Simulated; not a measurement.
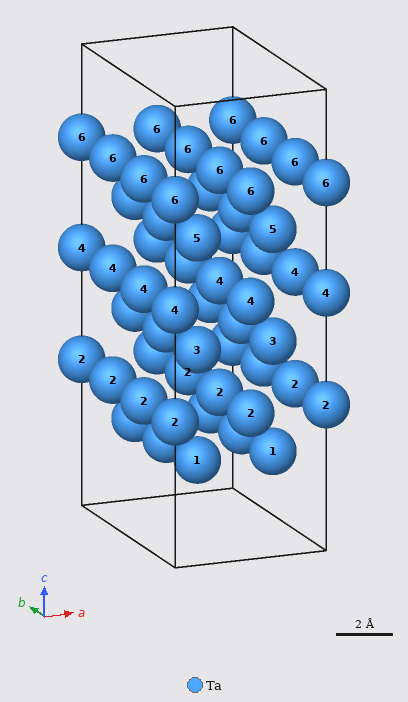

Figure 1. The structure as given in the input (spheres-only view of the 2 × 3 repeat of the cell, with the vacuum cut short, seen slightly off an axis; atoms are numbered from 1 in the order of the input).

Single-point calculation of Ta

Ta (slab, 6 atoms in the cell), computed with DFT, PBEsol, plane waves, PAW, no spin polarisation.

The structure derives from an entry of the Crystallography Open Database. Figures and captions count atoms from 1; the log counts them from 0 in places.

## The input
```yaml
crystal:
  lattice:
    - [2.9525883342, 0.0, 0.0]
    - [0.0, 2.9525883342, 0.0]
    - [0.0, 0.0, 25.438976166]
  atoms:
    - { symbol: Ta, position: [0.5, 0.5, 0.2969107888] }
    - { symbol: Ta, position: [0.0, 0.0, 0.3750847166] }
    - { symbol: Ta, position: [0.5, 0.5, 0.4598417895] }
    - { symbol: Ta, position: [0.0, 0.0, 0.5401582212] }
    - { symbol: Ta, position: [0.5, 0.5, 0.6249152853] }
    - { symbol: Ta, position: [0.0, 0.0, 0.7030891985] }
basis:
  ecutwfc: 420
kpoints:
  mp_grid: { grid: [18, 18, 1] }
hamiltonian:
  xc: pbesol
scf:
  occupations: { method: cold, width: 0.001 }
  mixing: { preconditioner: kerker }
output:
  forces: true
  eigenvalues: true
efield:
  axis: 3
  dipole_correction: true
  ramp_width: 0.04
```

Hardware: 1 thread of Intel Xeon @ 2.50GHz (Skylake/Cascade Lake), 64 GiB of memory available, shared host.

Command:
```bash
dft run input.yaml --threads 1 --pin off --max-ram 2560MiB --backend cpu --events-out ev --progress --plain --runs-dir out
```

## What the program printed
```
Engine: dft, x86_64-unknown-linux-gnu
Pseudopotentials: kind: paw
Pseudopotential: Ta, paw, valence charge 13, recommended cutoff 420 eV (normal), Ta.paw
Functional definition: PBEsol
  exchange = pbesol_x
  correlation = pbesol_c
Crystal: 6 atoms, lattice volume = 221.771 Å³
Basis set: ecut = 420 eV, 4209 PW (Γ), exchange–correlation on 40×40×360 points (8 copies of the dense FFT grid, shifted against one another)
Bands: 47, of which v1, the nominal top of the filled ones, is band 39 counted from 1 (38 counted from 0)
Symmetry: 8 space group operations
k-points: 55 of 324
Non-local potential: Ta, projectors of the file, l = 0: 3, l = 1: 2, l = 2: 2, l = 3: 1
PAW form: soft (Blöchl's): semilocal exchange-correlation on the pseudo side does not see the compensation charge
PAW frozen core: Ta, regenerated for the run's functional, and the local potential with it (the file was generated under x = pbe(κ = 0.804, μ = 0.2195149727645171), c = pbe(β = 0.06672455060314922))
PAW one-centre angular grid: Ta, 590 points (default); XC on 64 Gauss nodes
Initial density: superposition of atomic densities (neutral atoms: chi_scale 0, normalization atom), corrected by the library's trained network
Initial wavefunctions: pseudopotential atomic-orbital guess
Functional: x = pbesol(κ = 0.804, μ = 0.12345679012345678), c = pbesol(β = 0.046)
SCF iter   1: F=—  HF=-58834.664014 eV  |F-HF|=—  |Δ(HF+E_count)|=         —  Δρ=5.52e-3  dr2=1.10e0  ethr=1.77e-3  p=0.000 e·Å  D=4.92e-9 V/Å  ΔV_dip=-0.00 eV  dr2_dipole=1.59e-7  V_vac-E_F(+/−)=4.45/4.45 eV  ⟨swp⟩=8.7  Hψ=11727  notcnv=0
efield: sawtooth ramp at fractional position 0.9800 (placed from the atoms, in the widest stretch of the axis that holds none; the zero of the levels goes with the place), width 0.0400; the density the first Hamiltonian is built on has a dipole p = 0.000 e·Å; the dipole correction subtracts the counter field D = 4.92e-9 V/Å, which shifts the + side's vacuum level by -0.00 eV against the − side's; the planar-averaged density in the ramp window peaks in size at 7.8e-5 e/Å³
SCF iter   2: F=—  HF=-58834.640822 eV  |F-HF|=—  |Δ(HF+E_count)|=   2.32e-2  S|Δr|=    0.00e0  Δρ=3.13e-3  dr2=6.06e-2  ethr=1.41e-3  p=-0.000 e·Å  D=-8.40e-8 V/Å  ΔV_dip=0.00 eV  dr2_dipole=2.76e-7  V_vac-E_F(+/−)=4.44/4.44 eV  ⟨swp⟩=1.0  Hψ=3026  notcnv=0  defer=13  κ⁻¹=1.0e0(r=1)
SCF iter   3: F=—  HF=-58834.637856 eV  |F-HF|=—  |Δ(HF+E_count)|=   2.97e-3  S|Δr|=    0.00e0  Δρ=1.59e-3  dr2=1.67e-2  ethr=7.77e-5  p=-0.000 e·Å  D=-2.00e-7 V/Å  ΔV_dip=0.00 eV  dr2_dipole=2.36e-9  V_vac-E_F(+/−)=4.44/4.43 eV  ⟨swp⟩=2.5  Hψ=3171  notcnv=0  defer=115  κ⁻¹=6.8e-3(r=2)
SCF iter   4: F=—  HF=-58834.637196 eV  |F-HF|=—  |Δ(HF+E_count)|=   6.60e-4  S|Δr|=    0.00e0  Δρ=2.29e-4  dr2=7.24e-4  ethr=2.14e-5  p=-0.000 e·Å  D=-1.79e-7 V/Å  ΔV_dip=0.00 eV  dr2_dipole=1.07e-8  V_vac-E_F(+/−)=4.43/4.43 eV  ⟨swp⟩=2.2  Hψ=3529  notcnv=0  defer=118  κ⁻¹=7.4e-4(r=3)
SCF iter   5: F=—  HF=-58834.637377 eV  |F-HF|=—  |Δ(HF+E_count)|=   1.81e-4  S|Δr|=    0.00e0  Δρ=1.40e-4  dr2=2.42e-4  ethr=9.29e-7  p=-0.000 e·Å  D=-1.83e-7 V/Å  ΔV_dip=0.00 eV  dr2_dipole=3.01e-10  V_vac-E_F(+/−)=4.43/4.43 eV  ⟨swp⟩=3.1  Hψ=3625  notcnv=0  defer=118  κ⁻¹=1.6e-5(r=4)
SCF iter   6: F=—  HF=-58834.637590 eV  |F-HF|=—  |Δ(HF+E_count)|=   2.13e-4  S|Δr|=    0.00e0  Δρ=9.59e-5  dr2=1.38e-4  ethr=3.10e-7  p=-0.000 e·Å  D=-2.41e-7 V/Å  ΔV_dip=0.00 eV  dr2_dipole=1.90e-10  V_vac-E_F(+/−)=4.44/4.44 eV  ⟨swp⟩=2.8  Hψ=3572  notcnv=0  defer=118  κ⁻¹=2.0e-6(r=5)
SCF iter   7: F=—  HF=-58834.637632 eV  |F-HF|=—  |Δ(HF+E_count)|=   4.24e-5  S|Δr|=    0.00e0  Δρ=6.37e-5  dr2=1.04e-4  ethr=1.76e-7  p=-0.000 e·Å  D=-3.51e-7 V/Å  ΔV_dip=0.00 eV  dr2_dipole=2.60e-10  V_vac-E_F(+/−)=4.44/4.44 eV  ⟨swp⟩=2.0  Hψ=2742  notcnv=0  defer=118  κ⁻¹=1.8e-6(r=6)
SCF iter   8: F=—  HF=-58834.637673 eV  |F-HF|=—  |Δ(HF+E_count)|=   4.11e-5  S|Δr|=    0.00e0  Δρ=5.18e-5  dr2=7.22e-5  ethr=1.34e-7  p=-0.000 e·Å  D=-7.52e-7 V/Å  ΔV_dip=0.00 eV  dr2_dipole=6.39e-10  V_vac-E_F(+/−)=4.45/4.45 eV  ⟨swp⟩=2.6  Hψ=3377  notcnv=0  defer=118  κ⁻¹=1.5e-7(r=7)
SCF iter   9: F=—  HF=-58834.637501 eV  |F-HF|=—  |Δ(HF+E_count)|=   1.72e-4  S|Δr|=    0.00e0  Δρ=3.73e-5  dr2=6.03e-5  ethr=9.26e-8  p=-0.000 e·Å  D=-1.02e-6 V/Å  ΔV_dip=0.00 eV  dr2_dipole=2.98e-10  V_vac-E_F(+/−)=4.45/4.45 eV  ⟨swp⟩=2.0  Hψ=2850  notcnv=0  defer=118  κ⁻¹=6.3e-8(r=8)
SCF iter  10: F=—  HF=-58834.637499 eV  |F-HF|=—  |Δ(HF+E_count)|=   2.57e-6  S|Δr|=    0.00e0  Δρ=3.18e-5  dr2=5.03e-5  ethr=7.73e-8  p=-0.000 e·Å  D=-1.36e-6 V/Å  ΔV_dip=0.00 eV  dr2_dipole=4.45e-11  V_vac-E_F(+/−)=4.46/4.46 eV  ⟨swp⟩=1.7  Hψ=2659  notcnv=0  defer=118  κ⁻¹=6.0e-6(r=8)
SCF iter  11: F=—  HF=-58834.637280 eV  |F-HF|=—  |Δ(HF+E_count)|=   2.18e-4  S|Δr|=    0.00e0  Δρ=3.68e-5  dr2=2.94e-5  ethr=6.44e-8  p=-0.000 e·Å  D=-1.81e-6 V/Å  ΔV_dip=0.00 eV  dr2_dipole=3.59e-9  V_vac-E_F(+/−)=4.47/4.47 eV  ⟨swp⟩=3.3  Hψ=3726  notcnv=0  defer=118  κ⁻¹=2.0e-5(r=8)
SCF iter  12: F=—  HF=-58834.637217 eV  |F-HF|=—  |Δ(HF+E_count)|=   6.27e-5  S|Δr|=    0.00e0  Δρ=2.87e-5  dr2=2.85e-5  ethr=3.77e-8  p=-0.000 e·Å  D=-1.82e-6 V/Å  ΔV_dip=0.00 eV  dr2_dipole=7.87e-11  V_vac-E_F(+/−)=4.48/4.48 eV  ⟨swp⟩=1.9  Hψ=2840  notcnv=0  defer=118  κ⁻¹=1.9e-4(r=8)
SCF iter  13: F=—  HF=-58834.637212 eV  |F-HF|=—  |Δ(HF+E_count)|=   5.76e-6  S|Δr|=    0.00e0  Δρ=2.17e-5  dr2=2.25e-5  ethr=3.65e-8  p=-0.000 e·Å  D=-1.44e-6 V/Å  ΔV_dip=0.00 eV  dr2_dipole=6.58e-10  V_vac-E_F(+/−)=4.48/4.48 eV  ⟨swp⟩=2.1  Hψ=2790  notcnv=0  defer=118  κ⁻¹=1.9e-3(r=8)
SCF iter  14: F=—  HF=-58834.637233 eV  |F-HF|=—  |Δ(HF+E_count)|=   2.10e-5  S|Δr|=    0.00e0  Δρ=2.83e-5  dr2=1.76e-5  ethr=2.88e-8  p=-0.000 e·Å  D=-7.55e-7 V/Å  ΔV_dip=0.00 eV  dr2_dipole=5.62e-10  V_vac-E_F(+/−)=4.49/4.49 eV  ⟨swp⟩=2.1  Hψ=2893  notcnv=0  defer=118  κ⁻¹=2.2e-3(r=8)
SCF iter  15: F=—  HF=-58834.637327 eV  |F-HF|=—  |Δ(HF+E_count)|=   9.40e-5  S|Δr|=    0.00e0  Δρ=3.15e-5  dr2=8.67e-6  ethr=2.26e-8  p=0.000 e·Å  D=1.13e-6 V/Å  ΔV_dip=-0.00 eV  dr2_dipole=1.16e-10  V_vac-E_F(+/−)=4.50/4.50 eV  ⟨swp⟩=2.5  Hψ=3389  notcnv=0  defer=118  κ⁻¹=6.6e-4(r=8)
SCF iter  16: F=—  HF=-58834.637418 eV  |F-HF|=—  |Δ(HF+E_count)|=   9.12e-5  S|Δr|=    0.00e0  Δρ=1.72e-5  dr2=2.59e-6  ethr=1.11e-8  p=0.000 e·Å  D=3.43e-6 V/Å  ΔV_dip=-0.00 eV  dr2_dipole=4.49e-9  V_vac-E_F(+/−)=4.50/4.51 eV  ⟨swp⟩=2.6  Hψ=3535  notcnv=0  defer=118  κ⁻¹=2.0e-3(r=8)
SCF iter  17: F=—  HF=-58834.637453 eV  |F-HF|=—  |Δ(HF+E_count)|=   3.53e-5  S|Δr|=    0.00e0  Δρ=9.21e-6  dr2=5.01e-7  ethr=3.32e-9  p=0.000 e·Å  D=4.87e-6 V/Å  ΔV_dip=-0.00 eV  dr2_dipole=1.74e-9  V_vac-E_F(+/−)=4.51/4.51 eV  ⟨swp⟩=2.5  Hψ=3272  notcnv=0  defer=118  κ⁻¹=5.4e-3(r=8)
SCF iter  18: F=—  HF=-58834.637458 eV  |F-HF|=—  |Δ(HF+E_count)|=   4.58e-6  S|Δr|=    0.00e0  Δρ=7.29e-6  dr2=1.67e-7  ethr=6.43e-10  p=0.000 e·Å  D=5.13e-6 V/Å  ΔV_dip=-0.00 eV  dr2_dipole=7.03e-10  V_vac-E_F(+/−)=4.51/4.51 eV  ⟨swp⟩=1.8  Hψ=2703  notcnv=0  defer=118  κ⁻¹=1.5e-3(r=8)
SCF iter  19: F=-58834.637472 eV  HF=-58834.637468 eV  |F-HF|=4.45e-6  |Δ(HF+E_count)|=   9.83e-6  S|Δr|=    0.00e0  Δρ=1.84e-6  dr2=2.70e-8  ethr=1.28e-10  p=0.000 e·Å  D=5.14e-6 V/Å  ΔV_dip=-0.00 eV  dr2_dipole=2.57e-10  V_vac-E_F(+/−)=4.51/4.51 eV  ⟨swp⟩=14.5  Hψ=10942  notcnv=0
SCF 1 converged in 19 iterations: F = -58834.637472 eV  dr2 = 2.70e-8
  greatest PAW one-centre occupation: 1.000 electrons in one spin orbital (limit 2), on the Ta atom at site 1 (counted from 0), in its partial waves of l = 0
```

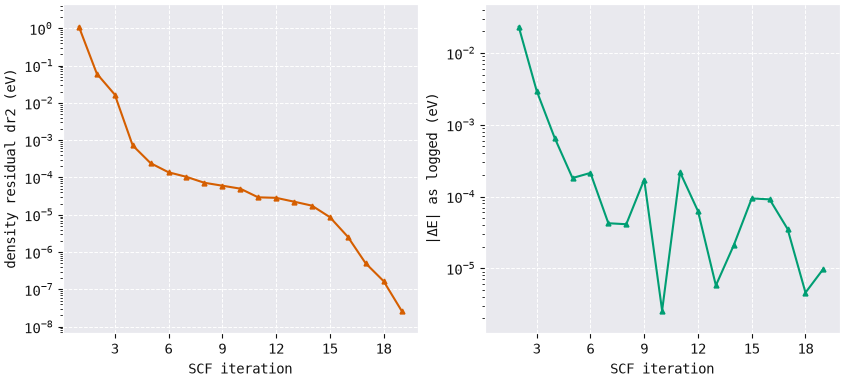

Figure 2. Convergence of the self-consistent field: density residual dr2 and size of the energy change against the SCF iteration. The residual falls at every step.

```
SCF converged after 19 iterations
Stability not checked: this state was not tested for a lower state beside it, because cold or Methfessel-Paxton smearing, or corrected tetrahedra, fill the levels in a way that the test cannot read (fill_not_monotonic; see scf.lower_state_search)
Free energy (F): -58834.637472 eV
Harris-Foulkes:  -58834.637468 eV  (|F-HF|=4.45e-6)
Internal energy: -58834.637467 eV  (E = F + TS)
E sigma→0 (E₀):  -58834.637470 eV
Entropy (-TS):   -0.000005 eV (-0.001 meV/atom)
Fermi energy:    7.110350 eV
Dipole field:    D = -0.000015 V/Å  (p = -0.000019 e·Å, saw-weighted, corrected)
Work function:   Φ+ = 4.5129 eV   Φ− = 4.5125 eV
Levels:          The Fermi level and band energies are counted from a zero that moves with the ramp; work functions are not
--- Per-component energies (eV) ---
  E_band       = -1562.357905
  E_kinetic    = 2186.971015
  E_local      = -73830.966037  (includes V_loc(G=0)·N_el)
  E_nonlocal   = 102.934207
  E_hartree    = 35940.914719
  E_xc         = -1296.076644
  E_vxc        = -1215.175166  (∫ρ·V_xc dr)
  E_paw        = -49633.331754  (= ΣΔE_a)
  E_vpaw       = -687.969605  (= ΣTr[D̂ρ^β])
  E_aug_tail   = 0.000913  (compensation charges beyond the density's cutoff)
  E_efield     = 0.000000  (sawtooth field / dipole correction)
  E_vefield    = 0.000000  (∫n·V_field dr)
  E_ewald      = 27693.634235
  E_core_change = 1.281879  (= ΣΔE_core)
  E_smearing   = -0.000005  (= −TS)
  E_closure    = 0.000000  (closes the sum)
  Σ components = -58834.637472   (vs F -58834.637472, Δ=0.00e0)
--- Forces (eV/Å), atoms counted from 1 ---
  atom   1  Ta    -0.00000000     0.00000000    -0.01205164
  atom   2  Ta     0.00000000     0.00000000     0.00403524
  atom   3  Ta    -0.00000000     0.00000000     0.00894541
  atom   4  Ta    -0.00000000     0.00000000    -0.00894774
  atom   5  Ta     0.00000000     0.00000000    -0.00404189
  atom   6  Ta     0.00000000     0.00000000     0.01205907
  max |Σ_I F_I| component: 1.56e-6 eV/Å
--- Band table (eV; the first three rows and the last of 55) ---
  k-point 0: bands = ["-60.9424", "-60.9423", "-60.4963", "-60.4936", "-60.3786", "-60.3035", "-27.6932", "-27.6833", "-27.2924", "-27.1592", "-27.1592", "-27.1588", "-27.1588", "-27.0178", "-26.7865", "-26.7712", "-26.7712", "-26.7215", "-26.7215", "-26.6140", "-26.6140", "-26.5019", "-26.4329", "-26.4329", "-0.9350", "-0.2302", "0.9538", "2.1393", "2.5233", "2.5351", "3.5823", "3.8119", "4.4786", "5.6243", "6.4092", "6.4783", "6.6080", "7.1452", "7.5885", "7.5885", "7.9738", "7.9738", "8.1082", "8.4764", "8.8245", "8.8245", "9.3005"]
  k-point 1: bands = ["-60.9412", "-60.9412", "-60.4951", "-60.4926", "-60.3772", "-60.3032", "-27.6891", "-27.6804", "-27.2985", "-27.1894", "-27.1722", "-27.1564", "-27.1560", "-27.0135", "-26.8009", "-26.7857", "-26.7683", "-26.7255", "-26.7205", "-26.6360", "-26.6131", "-26.4958", "-26.4479", "-26.4336", "-0.8514", "-0.1528", "1.0239", "2.2070", "2.5971", "2.6077", "3.6413", "3.8658", "4.5224", "5.6495", "6.4131", "6.4677", "6.5811", "7.1692", "7.5386", "7.6168", "7.9674", "7.9769", "7.9939", "8.3592", "8.7784", "8.8374", "9.1652"]
  k-point 2: bands = ["-60.9379", "-60.9379", "-60.4919", "-60.4897", "-60.3731", "-60.3022", "-27.6780", "-27.6728", "-27.3252", "-27.2628", "-27.2016", "-27.1483", "-27.1480", "-27.0188", "-26.8384", "-26.8277", "-26.7602", "-26.7437", "-26.7175", "-26.6823", "-26.6104", "-26.4897", "-26.4867", "-26.4359", "-0.6063", "0.0715", "1.2215", "2.3880", "2.7967", "2.8098", "3.8199", "4.0333", "4.6609", "5.7205", "6.3423", "6.4896", "6.5051", "7.2441", "7.4032", "7.6987", "7.7713", "7.8738", "7.9805", "8.2261", "8.6433", "8.7285", "8.7850"]
  k-point 54: bands = ["-60.8709", "-60.8709", "-60.4260", "-60.4260", "-60.2784", "-60.2784", "-27.7422", "-27.7422", "-27.7393", "-27.7393", "-27.4018", "-27.4018", "-27.3627", "-27.3627", "-27.2274", "-27.2274", "-27.0985", "-27.0985", "-26.9110", "-26.9110", "-26.8674", "-26.8674", "-26.7908", "-26.7908", "2.6728", "2.6728", "3.2119", "3.2119", "3.7280", "3.7280", "3.9837", "3.9837", "4.2361", "4.2361", "5.2308", "5.2308", "6.7813", "6.7813", "8.4105", "8.4105", "9.2022", "9.2022", "10.3057", "10.3057", "10.5661", "10.5661", "10.8491"]
```

## Key numbers

| quantity | value |
| --- | --- |
| outcome | converged |
| electrons treated | 78 |
| free energy | −58834.6375 eV |
| Fermi energy | 7.110 eV |
| gap on the k-point mesh | none (metallic) |
| largest force (length of the vector) | 0.012 eV/Å |
| wall time | 1.7 min |
| peak memory | 0.68 GiB |

## Remarks

Settings chosen away from the usual ones: scf.mixing.preconditioner set to kerker; kpoints.mp_grid.grid set to [18, 18, 1] (from [12, 12, 1]); scf.occupations.method set to cold (from gaussian); scf.occupations.width set to 0.001 (from 0.1). Spin–orbit coupling is left out, which matters for Ta.
